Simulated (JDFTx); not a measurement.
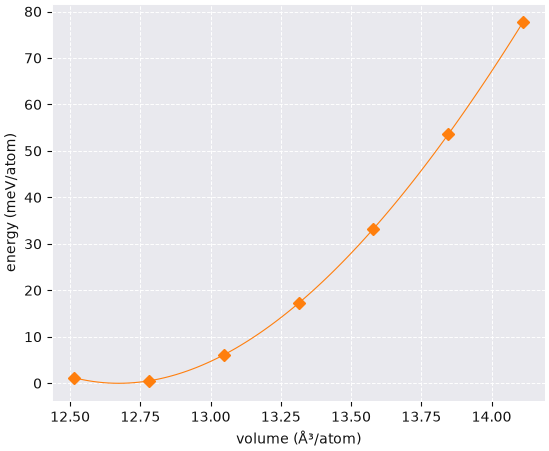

Plotted: energy against volume for TiCo, space group Pm-3m (No. 221).

Cell as given: a = 2.986 Å, b = 2.986 Å, c = 2.986 Å, α = 90.00°, β = 90.00°, γ = 90.00°; 2 atoms.

Method: plane-wave DFT, collinear spins; energies at scaled volumes of the given cell, shape and fractions fixed, counted from the fit's minimum, third-order Birch-Murnaghan fit (JDFTx 1.7.0 (patched build)). Level: PBEsol, collinear spin.

- k mesh: 9×9×9
- occupations: Fermi–Dirac
- smearing width: 0.05 eV
- potentials: PseudoDojo SR PBEsol 0.4.1 standard
- wave cutoff: 1306 eV
- density cutoff: 10450 eV

**Give the fitted equation-of-state parameters.**

A third-order Birch–Murnaghan fit gives V0 = 12.67 Å³/atom, B0 = 188 GPa and B′ = 4.8.

The computed values:

| volume (Å³/atom) | energy (meV/atom) |
| --- | --- |
| 12.51 | 1.20 |
| 12.78 | 0.53 |
| 13.05 | 6.11 |
| 13.31 | 17.22 |
| 13.58 | 33.23 |
| 13.85 | 53.56 |
| 14.11 | 77.71 |
